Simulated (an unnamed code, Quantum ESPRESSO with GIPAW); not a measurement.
# CaH₂O₂: the ⁴³Ca central transition at 9.4 and 18.8 T

Portlandite (CaH₂O₂) in the trigonal space group P3̄m1. Shieldings were computed by the GIPAW method with PBEsol in Quantum ESPRESSO, after the atoms had been relaxed in the given cell. The field gradients at the nuclei come from a PBEsol calculation by the unnamed code on the same atoms. A straight line, fitted to 4 measured shifts of other solids with a scatter of 6.7 ppm, turns shielding into shift; the zero is Ca²⁺ in water. ⁴³Ca has spin 7/2. Drawn is its central transition under fast spinning, to second order in the quadrupolar coupling, with 0.53 ppm of broadening; dotted lines mark the isotropic shift.

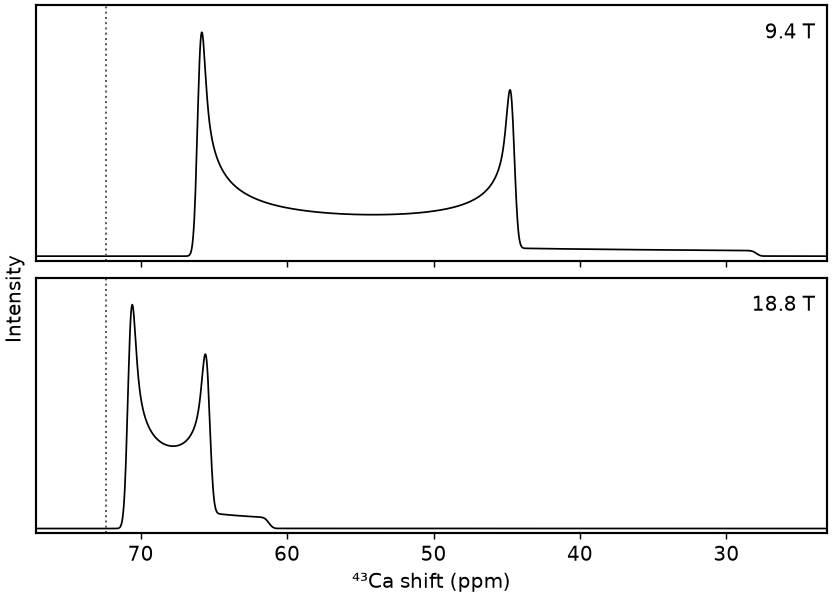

| site | neighbours | atoms in the computed cell | shift (ppm) | C_Q (MHz) | η |
| --- | --- | --- | --- | --- | --- |
| Ca | six O at 2.36 Å | 1 | 72.3 | 2.25 | 0.00 |

One site gives one such line: its steps and horns come from crystallites in all orientations, not from several sites. The second-order effect pulls the line to the right of its isotropic position, the centre of gravity of Ca by 17.8 ppm at 9.4 T and by 4.4 ppm at 18.8 T. In ppm it falls with the square of the field, so the line also narrows by the same factor, 4.0. Measured: C_Q = 2.56 MHz, against 2.25 MHz here, in “Calcium-43 chemical shift and electric field gradient tensor interplay: a sensitive probe of structure, polymorphism, and hydration” (2014, doi:10.1039/c4cp01180e).

Wall times in the study that this comes from, which may hold more runs than are used here (PBEsol, CaH2O2, 5 atoms, k-mesh 6×6×4), on shared hosts:

| program | run | cutoff | hardware | wall time |
| --- | --- | --- | --- | --- |
| unnamed code | SCF and fields at the nuclei | 420 eV | 4 threads of Arm Neoverse V2 | 0.9 s |

Each time is that of one step. Some steps read the files of earlier runs, which need not all be listed here.

[This study's Quantum ESPRESSO runs used a patched development version (8.0dev).]
